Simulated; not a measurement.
# S_i (8-fold void) (−2) in a 54-atom cell of MgS (Fm-3m), part 2 of 2

Wanted: the geometry of S_i (8-fold void) at charge −2 in MgS (Fm-3m), and the states that it brings. We take a cell of 54 host atoms with 1 S put in.

Plane-wave PAW DFT, PBEsol; relaxation and single points of a defect supercell at fixed charge in a uniform background.

So far: Starting point; Geometry, PBEsol.

## 3. Levels and charges at this geometry

Level of this step: plane-wave PAW DFT, PBEsol; single point of a charged defect supercell on the structure relaxed with PBEsol.

The relaxed structure is kept and the sampling changed to a 2×2×2 shifted mesh. This run also reports how far each state near the gap is spread.

The sampling is now a 2×2×2 shifted mesh.

qm2.point/input.yaml

```yaml
crystal:
  checkpoint: "../qm2.relax.run"
  host: checkpoint
total_charge: -2
basis:
  ecutwfc: 420
  xc_grid: 2
hamiltonian:
  xc: pbesol
kpoints:
  mp_grid: { grid: [2, 2, 2], shift: [0.5, 0.5, 0.5] }
scf:
  occupations: { method: fermi_dirac, width: 0.01 }
  max_iter: 60
output:
  forces: true
  eigenvalues: true
  charged_corrections:
    epsilon: 5.53
    static_epsilon: 14.81
    defect_position: [0.25, 0.25, 0.916667]
  eigenstates: { localisation: true }
  populations: true
checkpoint:
  read: "../qm2.relax.run"
  write: "../qm2.point.run"
  compress: false
  write_wavefunctions: false
  write_every: 100000
```

On the command line:

```console
$ dft run input.yaml --threads 4 --pin off --max-ram 7536MiB --backend cpu --events-out ev --progress --plain --runs-dir out
```

Numbers of over 12 decimals in the logs are rounded to 6 here.

Output:

```text
[...]
crystal.checkpoint: the structure is that of <dir>, a `relax` run, at its step 9: its result, under pbesol at a charge of -2 e; 55 atoms read, 0 with a starting moment; crystal.structure_sha256 for this input is
[...]
Crystal: 55 atoms, lattice volume = 939.229 Å³
Basis set: ecut = 420 eV, 18197 PW (Γ), exchange–correlation on 150×150×150 points (8 copies of the dense FFT grid, shifted against one another)
Bands: 275, of which v1, the nominal top of the filled ones, is band 220 counted from 1 (219 counted from 0)
Symmetry: 1 space group operations
[...]
k-points: 4 of 8 (time reversal used)
[...]
Stability of the state it starts from, as read at its close in the unpolarized treatment: not read negative (Ritz values of 1 − χ₀K, real part plus size of imaginary part, from 1.1 to 1.3, by its mixing steps under no symmetry)
[...]
iter 1 solved again at ethr=1.85e-5 eV; its pass at ethr=3.10e-3 eV (dr2=8.13e-2 eV) is discarded
[...]
SCF iter   6: F=-76460.656658 eV  HF=-76460.656659 eV  |F-HF|=3.66e-8  |Δ(HF+E_count)|=   3.72e-7  Δρ=3.05e-6  dr2=8.60e-8  ethr=2.27e-11  ⟨swp⟩=11.5  Hψ=7192  notcnv=0
SCF 1 converged in 6 iterations: F = -76460.656658 eV  dr2 = 8.60e-8
[...]
SCF converged after 6 iterations
Free energy (F): -76460.656658 eV
[...]
Internal energy: -76460.656658 eV  (E = F + TS)
E sigma→0 (E₀):  -76460.656658 eV
Fermi energy:    9.233103 eV
[...]
--- Forces (eV/Å), atoms counted from 1 ---
  atom   1  Mg     0.00987533     0.01144277    -0.03495118
  atom   2  S      0.11789929     0.11809328     0.13604318
  [... 3 atoms left out ...]
  atom   6  S      0.19999886     0.19300250     0.20083108
  atom   7  Mg    -0.06840567     0.02573802     0.02190577
  atom   8  S      0.05400145     0.01575944     0.01169679
  [... 3 atoms left out ...]
  atom  12  S      0.12018543     0.12220172     0.11481068
  [... 6 atoms left out ...]
  atom  19  Mg     0.02754512    -0.06785438     0.02365894
  [... 4 atoms left out ...]
  atom  24  S      0.13178527     0.11440194     0.10908086
  atom  25  Mg    -0.01154799    -0.01520204    -0.00741993
  [... 3 atoms left out ...]
  atom  29  Mg     0.02235904     0.03218928    -0.05904872
  [... 25 atoms left out ...]
  atom  55  S     -0.33375513    -0.32617186    -0.33317040
  max |Σ_I F_I| component: 7.85e-6 eV/Å
--- Charged-cell corrections in eV (Makov–Payne, q = -2.000 e, ε = 5.530 of the electrons, 14.810 with the ions) ---
[...]
E_corr1          = +1.535934  (monopole, q²α_M/2εL)
  F Makov-Payne    = n/a  (the rows are of the electrons' constant alone; dft place-levels tells what screens the charge)
[...]
--- Band table (eV) ---
[...]
[... further k-points left out ...]
--- Löwdin populations: 55 sites ---
  site symbol       q [e]
     0     Mg      8.5716
     1      S      7.2806
  [... 3 atoms left out ...]
     5      S      7.2868
     6     Mg      8.5882
     7      S      7.2938
  [... 3 atoms left out ...]
    11      S      7.2806
  [... 6 atoms left out ...]
    18     Mg      8.5880
  [... 4 atoms left out ...]
    23      S      7.2805
    24     Mg      8.5890
  [... 3 atoms left out ...]
    28     Mg      8.5880
  [... 25 atoms left out ...]
    54      S      7.0317
  spilling = 0.010454 (of n_electrons = 440.000000)
```

Wall time 80 s (4 threads of Arm Neoverse V1, shared host); peak memory 4.5 GiB; 5.1 min of CPU time.

In the SCF lines HF is the Harris–Foulkes energy and dr2 the Hartree energy of the density residual, in eV; the loop may stop once dr2 is under the threshold and the program's other checks hold. Hψ counts applications of the Hamiltonian.

Under PBEsol at a 2×2×2 shifted mesh the largest force component on this structure is 0.33 eV/Å, so it isn't at rest in these settings.

From eigenstates.tsv, first k-point; energies on the run's zero. The participation number counts the atoms that a state is spread over, of 55; bands count from 0.

```tsv
spin	band	energy (eV)	occupation	participation	largest share on	share
both	214	6.646	2.00	9.8	S12	0.17
both	215	6.715	2.00	20.0	S12	0.10
both	216	6.716	2.00	20.0	S2	0.10
both	217	7.797	2.00	5.4	S6	0.34
both	218	8.365	2.00	6.8	S2	0.26
both	219	8.368	2.00	6.8	S55	0.24
both	220	10.154	0.00	32.1	Mg51	0.09
both	221	10.203	0.00	39.4	Mg21	0.05
both	222	10.204	0.00	39.4	Mg37	0.05
both	223	10.576	0.00	37.5	Mg5	0.06
both	224	10.643	0.00	42.8	Mg1	0.05
```

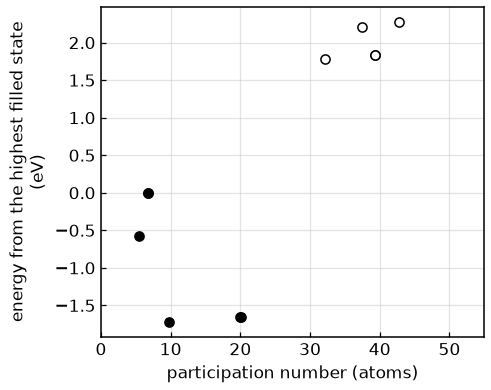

States next to the filling edge at the first k-point: energy against spread. Filled marks are occupied, open marks empty.

Under PBEsol at the first k-point of a 2×2×2 shifted mesh, the highest filled state is spread over 7 of 55 atoms, and the lowest empty one, 1.79 eV above it, is spread over 32 of 55 atoms.

Löwdin populations of the atoms near the centre, and their excess over far atoms of the same element, which can also hold differences between inequivalent host sites (the log counts sites from 0):

```tsv
atom	distance from the centre (Å)	electrons	excess
S55	0.14	7.032	-0.263
Mg7	2.29	8.588	0.018
Mg19	2.30	8.588	0.018
Mg29	2.30	8.588	0.018
Mg25	2.44	8.589	0.018
S6	2.67	7.287	-0.008
S2	2.73	7.281	-0.014
S12	2.73	7.281	-0.014
```

From the caveats of place-levels on the PBEsol run of this state at a 2×2×2 shifted mesh, each cut to its opening words:

- charge −2: it parts from the run that its charge is read beside by 2 carriers, of which the mean alone is read, by its potential at epsilon 5.53, taken for that of held [...]
- charge −2: its alignment with the host at atomic sites is doubtful: the mean over the far sites moves by +0.2409 eV from their farther parts to their nearer, more than [...]
- charge −2: its displacements don't fall off away from the defect: farther atoms stand 0.028 Å off the host's places

## 4. What came out

- charge: −2
- total moment: none, the run has no spin polarisation
- energy gained in the first finished relaxation of this state as set up: 5.80 eV, from the start as set up
- largest displacement from the places given at the start: 0.49 Å
- neighbours of S55: Mg 2.30, Mg 2.35, Mg 2.35, Mg 2.35, S 2.69, S 2.69, S 2.69 Å
- highest filled state at the first k-point: spread over 7 of 55 atoms
- lowest empty state at the first k-point: 1.79 eV above it, spread over 32 of 55 atoms

At charge −2 the cell relaxes by 5.80 eV from its start (a figure that depends in part on that start) in its first finished relaxation; after the last one (PBEsol) atoms stand up to 0.49 Å from the places given at the start; at the first k-point the highest filled state is spread over 7 of 55 atoms and the lowest empty one lies 1.79 eV above it. place-levels (PBEsol) holds charge −2 at 0 μB, and puts (−1/−2) at 3.66 eV (with band filling) above the valence top, with a gap of 2.73 eV. The energy fell by 5.804 eV from the randomly displaced start; against the sites as typed, S24 ends farthest off, by 0.49 Å, once the mean shift is taken out. Against a neutral run at the same places, place-levels reads the difference in charge as narrow (1.40 Å where it is widest against the cell, wide from 1.55 Å); the carrier so read can be that of either run. Keep in mind: PBEsol makes the gap too small and tends to spread out bound carriers; force components of up to 0.33 eV/Å remain in a run at the final settings.

[Logs are printed without paths, hosts, clocks, repeated set-up lines and the standing remarks that a program may print on its own settings, such as how far it seeks lower states.]

[Hosts, paths, dates, database ids (printed as entryN), source tags and the programs' standing remarks are cut or masked in the printed files.]

[A defect's name tells the site on which it was built; relaxed atoms can leave that site.]

[For some hosts the program warned that the k-mesh of the response run may be too coarse for force constants and the static dielectric constant; such warnings are not shown here.]
